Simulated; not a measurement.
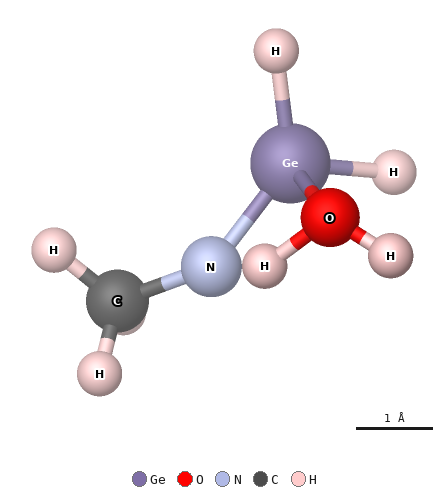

The structure as given in the input (ball-and-stick view, seen at a tilt). Sticks mark near contacts.

Geometry relaxation, with input and output: CH₇GeNO

CH₇GeNO, computed with RKS PBE0-D4/def2-SVP.

The input holds or restrains some coordinates. Figures and captions count atoms from 1; the log counts them from 0 in places.

## Input file
```yaml
crystal:
  periodic: [false, false, false]
  atoms:
    - {symbol: Ge, position_ang: [0.040800, 1.147300, 0.618600]}
    - {symbol: O, position_ang: [1.971600, 0.485200, 0.303300]}
    - {symbol: N, position_ang: [-0.182000, -0.324000, -0.280600]}
    - {symbol: C, position_ang: [-1.262800, -1.258900, -0.492700]}
    - {symbol: H, position_ang: [1.248700, -0.292900, -0.145000]}
    - {symbol: H, position_ang: [0.105200, 1.416800, 2.133700]}
    - {symbol: H, position_ang: [0.158000, 2.517100, -0.071300]}
    - {symbol: H, position_ang: [2.547200, 0.879400, -0.355500]}
    - {symbol: H, position_ang: [-2.138500, -0.781200, -0.945400]}
    - {symbol: H, position_ang: [-0.904200, -2.020800, -1.188000]}
    - {symbol: H, position_ang: [-1.583900, -1.767800, 0.422800]}
basis:
  gaussian: {orbitals: def2-SVP}
hamiltonian: {xc: pbe0, dispersion: d4}
relax: {f_tol: 0.04, max_steps: 150, escape_saddle: false, constraints: [{distance: [1, 4]}, {distance: [0, 1]}, {distance: [2, 4]}]}
```

Command:
```bash
dft run in.yaml --threads 8 --pin off --events-out ev --progress --plain --max-ram 19148MiB
```

## Output
```
Functional definition: PBE0
  name "PBE0"
  cite "Adamo & Barone, J. Chem. Phys. 110, 6158 (1999) doi:10.1063/1.478522"
  cite "Perdew, Burke & Ernzerhof, Phys. Rev. Lett. 77, 3865 (1996) doi:10.1103/PhysRevLett.77.3865"
  parent pbe
  parameter a = 0.25
  parameter kappa = 0.804
  parameter beta = 0.06672455060314922
  exchange = (1 - a)*pbe_x(kappa = kappa, mu = beta*pi^2/3) + a*exact_x
  correlation = pbe_c(beta = beta)
1194 factors; integrals over basis functions are off by at most 3.3e-4 eV
mean field evaluation 1: about -61171.8408 eV, gradient 6.7e1 eV
mean field evaluation 2: about -61133.8279 eV, gradient 1.4e2 eV
mean field evaluation 4: about -61181.0898 eV, gradient 1.2e1 eV
mean field evaluation 8: about -61181.3731 eV, gradient 1.9e-1 eV
mean field evaluation 16: about -61181.3732 eV, gradient 6.1e-5 eV
mean field -61181.37318506 eV, -2248.3739943268 hartree, gradient 6.1e-5 eV, S^2 0.000000; 0 other end points of the search recorded, 0 dependent functions left out
the calculation of the forces begins
reference -61181.37321235 eV, -2248.3739953297 hartree; 30, 30 occupied and 79, 79 virtual orbitals, 1194 factors
relax step   1: F+E_penalty+E_count = -61181.53230544 eV  Δ(F+E_penalty+E_count) = +0.000e0 eV  max|allowed force component| = 7.999e-1 eV/Å  Δτ_max = 0.0000 Å  (26 SCF iters, accepted)
  distance O 1 - H 4 held at 1.152821 Å   reaction = -1.8070e-2 eV/Å
  distance Ge 0 - O 1 held at 2.065376 Å   reaction = +9.7312e-1 eV/Å
  distance N 2 - H 4 held at 1.437448 Å   reaction = +1.6441e-1 eV/Å
these checks for a lower state are left out or cut short: starts, cluster_reference, orbital_swaps, neighbouring_geometries, increment
1194 factors; integrals over basis functions are off by at most 3.4e-4 eV
mean field -61181.44666271 eV, -2248.3766945806 hartree, gradient 2.0e-5 eV, S^2 0.000000; 0 other end points of the search recorded, 0 dependent functions left out
[... from here on the field's lines of each further geometry are left out, up to the last ...]
relax step   2: F+E_penalty+E_count = -61181.60546116 eV  Δ(F+E_penalty+E_count) = -7.316e-2 eV  max|allowed force component| = 5.284e-1 eV/Å  Δτ_max = 0.1230 Å  (31 SCF iters, accepted)
relax step   3: F+E_penalty+E_count = -61181.62299923 eV  Δ(F+E_penalty+E_count) = -1.754e-2 eV  max|allowed force component| = 2.492e-1 eV/Å  Δτ_max = 0.0528 Å  (28 SCF iters, accepted)
relax step   4: F+E_penalty+E_count = -61181.62979013 eV  Δ(F+E_penalty+E_count) = -6.791e-3 eV  max|allowed force component| = 2.160e-1 eV/Å  Δτ_max = 0.0358 Å  (28 SCF iters, accepted)
relax step   5: F+E_penalty+E_count = -61181.64088316 eV  Δ(F+E_penalty+E_count) = -1.109e-2 eV  max|allowed force component| = 1.069e-1 eV/Å  Δτ_max = 0.0870 Å  (29 SCF iters, accepted)
relax step   6: F+E_penalty+E_count = -61181.64749140 eV  Δ(F+E_penalty+E_count) = -6.608e-3 eV  max|allowed force component| = 1.154e-1 eV/Å  Δτ_max = 0.0715 Å  (30 SCF iters, accepted)
relax step   7: F+E_penalty+E_count = -61181.65383894 eV  Δ(F+E_penalty+E_count) = -6.348e-3 eV  max|allowed force component| = 2.488e-1 eV/Å  Δτ_max = 0.0965 Å  (30 SCF iters, accepted)
relax step   8: F+E_penalty+E_count = -61181.65721208 eV  Δ(F+E_penalty+E_count) = -3.373e-3 eV  max|allowed force component| = 1.398e-1 eV/Å  Δτ_max = 0.0304 Å  (28 SCF iters, accepted)
relax step   9: F+E_penalty+E_count = -61181.65889576 eV  Δ(F+E_penalty+E_count) = -1.684e-3 eV  max|allowed force component| = 4.216e-2 eV/Å  Δτ_max = 0.0312 Å  (27 SCF iters, accepted)
relax step  10: F+E_penalty+E_count = -61181.65889836 eV  Δ(F+E_penalty+E_count) = -2.596e-6 eV  max|allowed force component| = 6.499e-2 eV/Å  Δτ_max = 0.0182 Å  (27 SCF iters, accepted)
the calculation of the forces begins
reference -61181.49850836 eV, -2248.3785998729 hartree; 30, 30 occupied and 79, 79 virtual orbitals, 1194 factors
relax step  11: F+E_penalty+E_count = -61181.65938149 eV  Δ(F+E_penalty+E_count) = -4.831e-4 eV  max|allowed force component| = 7.716e-3 eV/Å  Δτ_max = 0.0085 Å  (26 SCF iters, accepted)
  distance O 1 - H 4 held at 1.152821 Å   reaction = -4.1247e-1 eV/Å
  distance Ge 0 - O 1 held at 2.065376 Å   reaction = +7.0923e-1 eV/Å
  distance N 2 - H 4 held at 1.437448 Å   reaction = +3.9858e-1 eV/Å
```

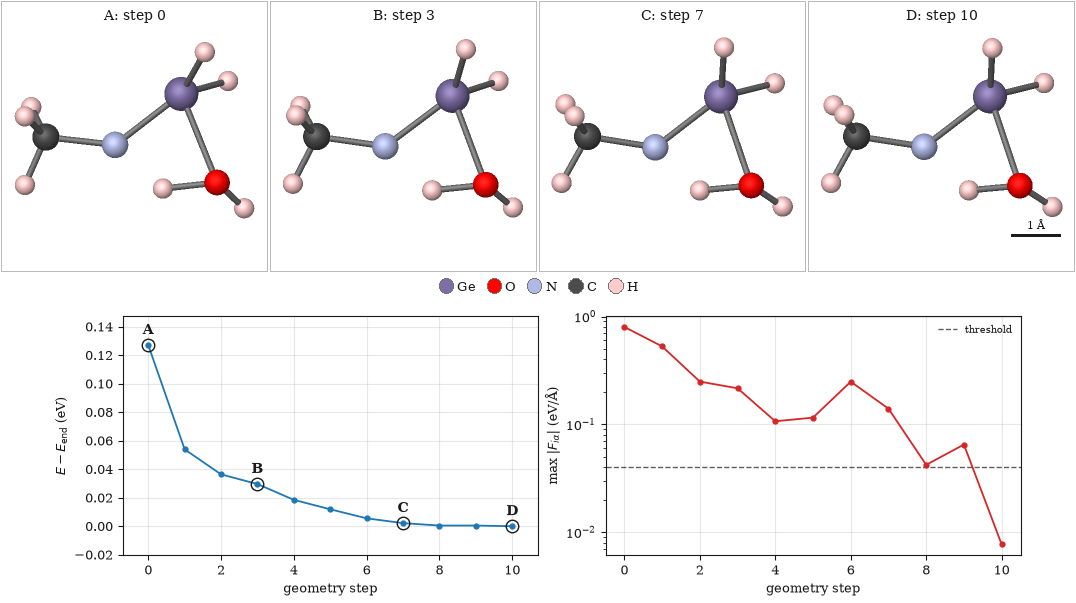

Frames of the restrained relaxation (ball-and-stick view, seen on its broad side) above the curves, on which the letters mark them (the first geometry is step 0 here and step 1 in the log).

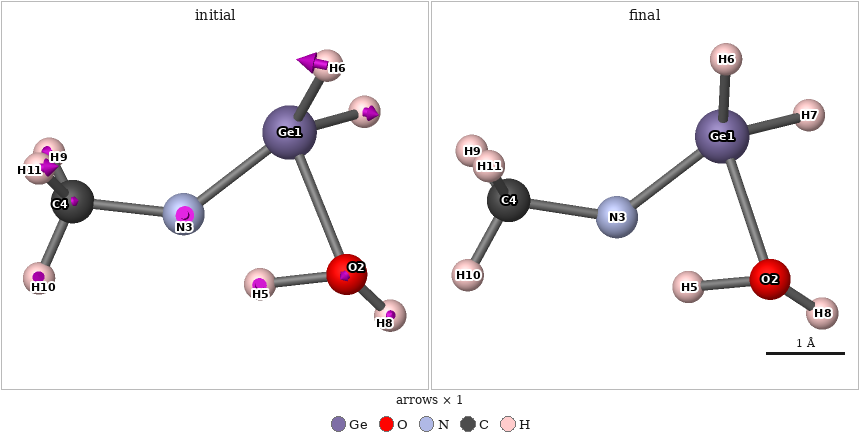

Before (left) and after (right) the restrained relaxation, at one scale (ball-and-stick view, seen on its broad side). The pink arrows give the displacements, at true length. The atom that moves furthest after the best rigid fit is H6 (0.41 Å). By element the largest moves are H 0.41 Å, N 0.29 Å, O 0.11 Å, C 0.08 Å, Ge 0.08 Å. Among the contacts that change: Ge1–N3 1.739 → 1.762 Å, C4–H11 1.096 → 1.111 Å, C4–H10 1.092 → 1.104 Å, O2–H8 0.960 → 0.968 Å. Among the angles that change: O2–Ge1–H6 99.6° → 108.4°, Ge1–N3–C4 136.0° → 128.7°, Ge1–O2–H8 122.3° → 115.7°. After 10 geometry steps the energy has fallen by 0.127 eV. The largest force component left free by the constraints goes from 0.8 to 0.0077 eV/Å. (Atoms are counted from 1 in the order of the input.)

```
1194 factors; integrals over basis functions are off by at most 3.3e-4 eV
mean field -61181.49848150 eV, -2248.3785988861 hartree, gradient 1.3e-5 eV, S^2 0.000000; 1 other end points of the search recorded, 0 dependent functions left out
the calculation of the forces begins
reference -61181.49850836 eV, -2248.3785998729 hartree; 30, 30 occupied and 79, 79 virtual orbitals, 1194 factors
Total energy: -61181.65940834 eV, -2248.3845128383 hartree
Atom 0 at     0.084003     1.169706     0.553497 Å, force     0.646491    -0.276861    -0.091280 eV/Å
Atom 1 at     1.970503     0.371128     0.290497 Å, force    -0.375512     0.495721     0.307943 eV/Å
Atom 2 at    -0.209298    -0.183831    -0.535858 Å, force     0.394512    -0.010314     0.063712 eV/Å
Atom 3 at    -1.215326    -1.206147    -0.447837 Å, force     0.000645    -0.005817     0.000391 eV/Å
Atom 4 at     1.209433    -0.248853    -0.313980 Å, force    -0.664478    -0.203666    -0.278478 eV/Å
Atom 5 at    -0.231802     1.186857     2.068801 Å, force     0.000421    -0.002256    -0.001771 eV/Å
Atom 6 at     0.338162     2.590167     0.009502 Å, force    -0.000539    -0.000992    -0.000499 eV/Å
Atom 7 at     2.565768     0.880336    -0.278211 Å, force    -0.005396    -0.002764    -0.001007 eV/Å
Atom 8 at    -2.196005    -0.883482    -0.847826 Å, force     0.004167     0.000706     0.001917 eV/Å
Atom 9 at    -0.910352    -2.066565    -1.069102 Å, force    -0.000212     0.001865     0.002865 eV/Å
Atom 10 at    -1.404987    -1.609116     0.570417 Å, force    -0.000099     0.004378    -0.003794 eV/Å
Dipole moment:     0.141105     0.331387     0.101198 e Å
```

## Trajectory as extended XYZ (Å, eV, eV/Å), 11 frames, from step=1 to step=11
```
11
Properties=species:S:1:pos:R:3:forces:R:3 step=1 energy=-61181.53231
Ge    0.0408    1.1473    0.6186    1.4100   0.3500  -0.0899
O     1.9716    0.4852    0.3033   -0.7680  -0.2520   0.5490
N    -0.1820   -0.3240   -0.2806   -0.0372  -0.5641  -0.2024
C    -1.2628   -1.2589   -0.4927    0.7999   0.7070   0.2788
H     1.2487   -0.2929   -0.1450   -0.3973   0.0402  -0.1574
H     0.1052    1.4168    2.1337   -0.2590  -0.1844   0.2305
H     0.1580    2.5171   -0.0713   -0.1929   0.2111  -0.1851
H     2.5472    0.8794   -0.3555    0.0226   0.2878  -0.2803
H    -2.1385   -0.7812   -0.9454   -0.3178   0.0051  -0.1695
H    -0.9042   -2.0208   -1.1880   -0.0300  -0.3164  -0.2405
H    -1.5839   -1.7678    0.4228   -0.2303  -0.2842   0.2670
11
Properties=species:S:1:pos:R:3:forces:R:3 step=2 energy=-61181.60546
Ge    0.1114    1.1633    0.6011    0.6141  -0.1303   0.1421
O     2.0170    0.4228    0.3072   -0.5985   0.6205   0.1428
N    -0.1653   -0.3120   -0.2950    0.3430  -0.2332  -0.1778
C    -1.2546   -1.2388   -0.4712    0.5284   0.3899   0.0443
H     1.2693   -0.2883   -0.2069   -0.7184  -0.3047  -0.0850
H     0.0007    1.3534    2.1476    0.0230  -0.0358  -0.2005
H     0.0996    2.5478   -0.1101    0.1546  -0.0933   0.0702
H     2.5735    0.8963   -0.3292   -0.0951  -0.0199   0.0290
H    -2.1469   -0.7711   -0.9196   -0.1323   0.0006  -0.0374
H    -0.9286   -2.0193   -1.1753   -0.0428  -0.1150  -0.0502
H    -1.5761   -1.7538    0.4514   -0.0761  -0.0787   0.1226
11
Properties=species:S:1:pos:R:3:forces:R:3 step=3 energy=-61181.62300
Ge    0.1014    1.1623    0.6078    0.7962  -0.1796  -0.0638
O     2.0104    0.4368    0.2990   -0.5437   0.5252   0.2676
N    -0.1636   -0.3101   -0.3018    0.3644  -0.1852  -0.1291
C    -1.2472   -1.2362   -0.4728    0.2492   0.1887   0.0762
H     1.2690   -0.3014   -0.1851   -0.7012  -0.1381  -0.1785
H    -0.0136    1.3395    2.1479   -0.0142  -0.0198  -0.0895
H     0.1503    2.5473   -0.0956    0.0584  -0.0611   0.0645
H     2.5407    0.9122   -0.3581   -0.1038  -0.0436   0.0265
H    -2.1426   -0.7771   -0.9320   -0.0408  -0.0194  -0.0065
H    -0.9254   -2.0322   -1.1660   -0.0253  -0.0317   0.0039
H    -1.5794   -1.7410    0.4565   -0.0390  -0.0353   0.0287
11
Properties=species:S:1:pos:R:3:forces:R:3 step=4 energy=-61181.62979
Ge    0.0989    1.1634    0.6013    0.7835  -0.2375  -0.1102
O     2.0111    0.4389    0.3112   -0.5992   0.4093   0.2335
N    -0.1577   -0.3018   -0.3284    0.3535  -0.0848  -0.0542
C    -1.2409   -1.2319   -0.4703    0.2160   0.1239   0.0461
H     1.2721   -0.2966   -0.1807   -0.6854  -0.1693  -0.1317
H    -0.0450    1.3262    2.1370   -0.0153  -0.0149  -0.0335
H     0.1697    2.5508   -0.0871    0.0532  -0.0217   0.0371
H     2.5250    0.8952   -0.3688   -0.0073   0.0711  -0.0030
H    -2.1470   -0.7783   -0.9124   -0.0516  -0.0111  -0.0146
H    -0.9315   -2.0288   -1.1676   -0.0256  -0.0440  -0.0055
H    -1.5546   -1.7369    0.4658   -0.0218  -0.0209   0.0362
11
Properties=species:S:1:pos:R:3:forces:R:3 step=5 energy=-61181.64088
Ge    0.0974    1.1625    0.5863    0.7683  -0.2992  -0.1251
O     2.0100    0.4299    0.3202   -0.5699   0.4717   0.1228
N    -0.1568   -0.2819   -0.3875    0.4006   0.1019   0.0341
C    -1.2298   -1.2262   -0.4663   -0.0562  -0.0838   0.0375
H     1.2670   -0.2889   -0.1901   -0.6359  -0.2133  -0.1726
H    -0.1084    1.2871    2.1164   -0.0295  -0.0048  -0.0066
H     0.2521    2.5613   -0.0613    0.0007  -0.0318   0.0210
H     2.4891    0.9129   -0.3694    0.0270  -0.0020   0.0740
H    -2.1614   -0.7997   -0.8905    0.0508  -0.0092   0.0202
H    -0.9451   -2.0452   -1.1525    0.0132   0.0344   0.0401
H    -1.5140   -1.7116    0.4944    0.0309   0.0361  -0.0457
11
Properties=species:S:1:pos:R:3:forces:R:3 step=6 energy=-61181.64749
Ge    0.0962    1.1646    0.5760    0.7126  -0.2883  -0.1319
O     2.0026    0.4131    0.3174   -0.4724   0.5066   0.1341
N    -0.1646   -0.2527   -0.4383    0.3854   0.0801   0.0631
C    -1.2216   -1.2190   -0.4608   -0.1154  -0.1139   0.0454
H     1.2549   -0.2849   -0.2144   -0.6534  -0.1888  -0.2102
H    -0.1713    1.2575    2.1001   -0.0010  -0.0054  -0.0264
H     0.2998    2.5713   -0.0385   -0.0119  -0.0468   0.0265
H     2.4901    0.9079   -0.3590    0.0261  -0.0273   0.1037
H    -2.1749   -0.8204   -0.8664    0.0837  -0.0129   0.0338
H    -0.9432   -2.0494   -1.1362    0.0158   0.0436   0.0383
H    -1.4678   -1.6879    0.5199    0.0304   0.0531  -0.0763
11
Properties=species:S:1:pos:R:3:forces:R:3 step=7 energy=-61181.65384
Ge    0.0880    1.1697    0.5537    0.6519  -0.2440  -0.0520
O     1.9815    0.3817    0.3100   -0.2572   0.6583   0.0559
N    -0.1912   -0.2041   -0.5175    0.2974  -0.0296   0.0960
C    -1.2155   -1.2127   -0.4517   -0.0871  -0.0144   0.0649
H     1.2245   -0.2616   -0.2748   -0.6373  -0.2177  -0.2707
H    -0.2373    1.2080    2.0722    0.0173   0.0072  -0.0883
H     0.3614    2.5876   -0.0072   -0.0509  -0.0888   0.0349
H     2.5260    0.9025   -0.3072   -0.1194  -0.1773   0.2137
H    -2.1993   -0.8631   -0.8331    0.1351  -0.0230   0.0579
H    -0.9350   -2.0602   -1.1042    0.0194   0.0494   0.0358
H    -1.4030   -1.6475    0.5597    0.0308   0.0799  -0.1481
11
Properties=species:S:1:pos:R:3:forces:R:3 step=8 energy=-61181.65721
Ge    0.0886    1.1686    0.5540    0.6321  -0.2416  -0.1037
O     1.9783    0.3730    0.3051   -0.2761   0.6349   0.1718
N    -0.1951   -0.1979   -0.5233    0.3842  -0.0062   0.0714
C    -1.2134   -1.2084   -0.4521   -0.0715  -0.0360   0.0746
H     1.2209   -0.2652   -0.2850   -0.6846  -0.1870  -0.2859
H    -0.2351    1.2092    2.0691    0.0166  -0.0165  -0.0240
H     0.3313    2.5904   -0.0039    0.0093  -0.0642   0.0147
H     2.5446    0.8858   -0.2956   -0.0857  -0.1137   0.1340
H    -2.1978   -0.8627   -0.8298    0.0774  -0.0236   0.0240
H    -0.9280   -2.0569   -1.0998   -0.0029   0.0256   0.0184
H    -1.3941   -1.6356    0.5613    0.0012   0.0283  -0.0953
11
Properties=species:S:1:pos:R:3:forces:R:3 step=9 energy=-61181.65890
Ge    0.0815    1.1697    0.5544    0.6803  -0.2956  -0.1230
O     1.9711    0.3779    0.2935   -0.3753   0.4537   0.2839
N    -0.2050   -0.1886   -0.5314    0.3670  -0.0048   0.0891
C    -1.2153   -1.2071   -0.4463    0.0010  -0.0095  -0.0422
H     1.2140   -0.2478   -0.3100   -0.6560  -0.2026  -0.2478
H    -0.2340    1.1879    2.0690   -0.0045   0.0093   0.0051
H     0.3396    2.5849    0.0013   -0.0146   0.0230   0.0104
H     2.5661    0.8814   -0.2804   -0.0068   0.0174   0.0083
H    -2.1948   -0.8752   -0.8410   -0.0065  -0.0062  -0.0018
H    -0.9167   -2.0631   -1.0768   -0.0026  -0.0016   0.0040
H    -1.4063   -1.6197    0.5675    0.0180   0.0168   0.0140
11
Properties=species:S:1:pos:R:3:forces:R:3 step=10 energy=-61181.65890
Ge    0.0863    1.1700    0.5546    0.6306  -0.2969  -0.0827
O     1.9706    0.3679    0.2864   -0.4144   0.5109   0.3865
N    -0.2134   -0.1820   -0.5346    0.4416  -0.0254   0.0459
C    -1.2161   -1.2074   -0.4491   -0.0176   0.0120   0.0181
H     1.2058   -0.2494   -0.3161   -0.6716  -0.2009  -0.3191
H    -0.2237    1.1874    2.0710   -0.0013  -0.0022   0.0005
H     0.3381    2.5905    0.0100    0.0053  -0.0016  -0.0030
H     2.5655    0.8866   -0.2726    0.0239  -0.0058  -0.0536
H    -2.1953   -0.8872   -0.8546   -0.0014  -0.0041   0.0014
H    -0.9083   -2.0710   -1.0651    0.0121   0.0213   0.0051
H    -1.4095   -1.6053    0.5700   -0.0072  -0.0073   0.0009
11
Properties=species:S:1:pos:R:3:forces:R:3 step=11 energy=-61181.65938
Ge    0.0840    1.1697    0.5535    0.6465  -0.2769  -0.0913
O     1.9705    0.3711    0.2905   -0.3755   0.4957   0.3079
N    -0.2093   -0.1838   -0.5359    0.3945  -0.0103   0.0637
C    -1.2153   -1.2061   -0.4478    0.0006  -0.0058   0.0004
H     1.2094   -0.2489   -0.3140   -0.6645  -0.2037  -0.2785
H    -0.2318    1.1869    2.0688    0.0004  -0.0023  -0.0018
H     0.3382    2.5902    0.0095   -0.0005  -0.0010  -0.0005
H     2.5658    0.8803   -0.2782   -0.0054  -0.0028  -0.0010
H    -2.1960   -0.8835   -0.8478    0.0042   0.0007   0.0019
H    -0.9104   -2.0666   -1.0691   -0.0002   0.0019   0.0029
H    -1.4050   -1.6091    0.5704   -0.0001   0.0044  -0.0038
```

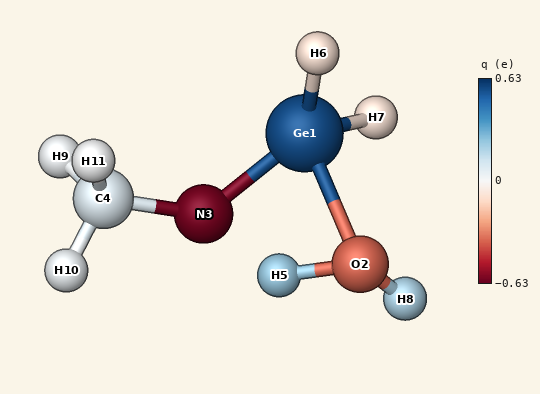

Mulliken charges, as the colour of each atom (ball-and-stick view, seen at a tilt; atoms are numbered from 1 in the order of the input; Mulliken charges depend strongly on the basis). By element: Ge +0.55, O −0.36, N −0.60, C +0.08 and H −0.08 to +0.24 e.

## Key numbers

```tsv
quantity	value
outcome	converged under the restraints of the input
total energy	−61181.6594 eV
mean-field energy	−61181.4985 eV
dispersion energy	−0.1609 eV
SCF solution under orbital rotations	stable
largest force (length of the vector) at the end, held atoms and coordinates included	0.749 eV/Å
dipole moment	1.80 D
hardware	8 threads of Arm Neoverse V1, 23 GiB of memory available, shared host
wall time	14 s (CPU time 86 s)
peak memory	0.27 GiB
```
